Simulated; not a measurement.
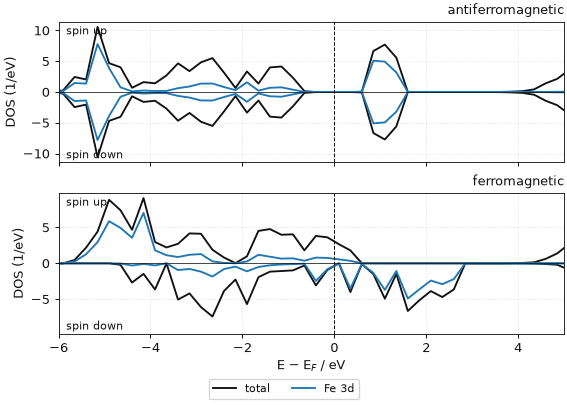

Spin-resolved densities of states of KFeS2, space group C2/c, 8 atoms in the cell, a database entry, rescaled, in two magnetic states on the same cell (spin down negative; each from its own Fermi level). Level of theory: DFT with r2SCAN, PAW plane waves, spin-polarised, 3×3×4 k mesh, 500 eV cutoff.

How does the magnetic order change the electronic structure?

Answer. Antiferromagnetic: net moment 0.0 μB, local moments 7.6 μB in all, gap 1.37 eV; ferromagnetic: net moment 8.0 μB, local moments 8.2 μB in all, metal.

Which of these states is lowest in energy?

Answer. The antiferromagnetic one; the ferromagnetic state lies 154 meV an atom higher. Other orders weren't compared here.

Run times: of two timed runs behind this (inputs of 8 atoms), the shorter took 4.7 min of wall time and the longer 5.1 min, on one thread (processor not recorded). The program was a development build.
